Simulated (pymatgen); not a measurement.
# X-ray and neutron powder patterns of Sr₂MnO₄

Sr₂MnO₄ in the tetragonal space group I4/mmm, with a = 3.787 Å and c = 12.496 Å. The two patterns below are simulations from the same structure, for Cu Kα radiation (1.5418 Å) and neutrons of 2.0775 Å (without magnetic scattering). The axis Q = 4π sin θ/λ doesn’t depend on the wavelength, so lines of the same planes stand at the same place.

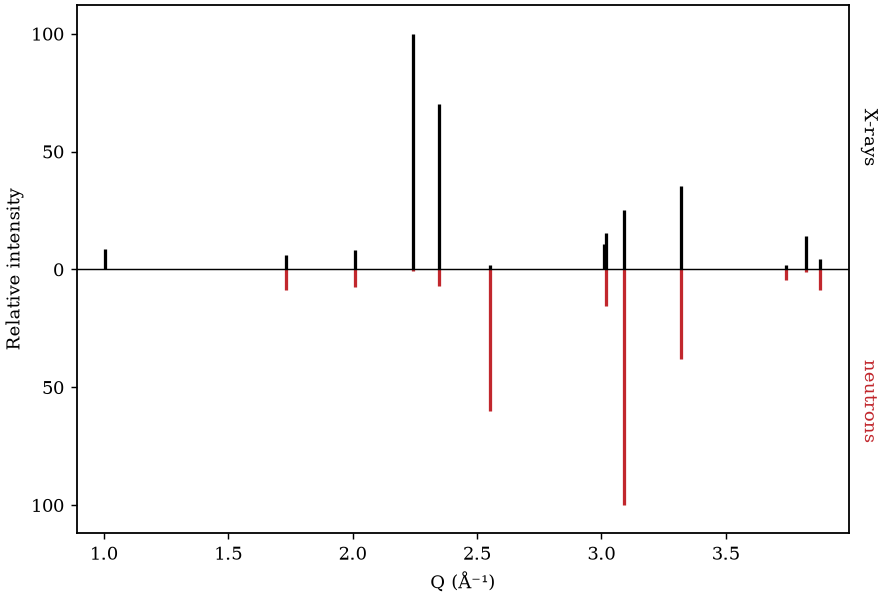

In the range that both cover, (103) (d = 2.802 Å) is the strongest line with X-rays and (114) (d = 2.033 Å) with neutrons. (114) goes from 25 % with X-rays to 100 % with neutrons. (103) goes from 100 % with X-rays to 1 % with neutrons. X-rays scatter from electrons, so Sr with 38 of them outweighs O with 8, and the atoms' scattering falls off towards high Q. Neutrons scatter from nuclei, without such a fall-off, and with scattering lengths that have nothing to do with the number of electrons: 7.0 fm for Sr, −3.7 fm for Mn and 5.8 fm for O. The negative sign of Mn means a phase opposite to that of the other nuclei. The X-ray pattern was computed with B factors of 1.1 to 1.7 Å², the neutron pattern with B factors of 0.7 to 1.1 Å². Both patterns are scaled to their strongest line in the range shown; lines under about 1 % are missing.

Measured cost of the runs behind these results (pymatgen, Sr2MnO4), all on 1 thread of Arm Neoverse V2, shared host:

| run | wall time |
| --- | --- |
| X-ray powder pattern | 1.5 s |
| neutron powder pattern | 1.3 s |
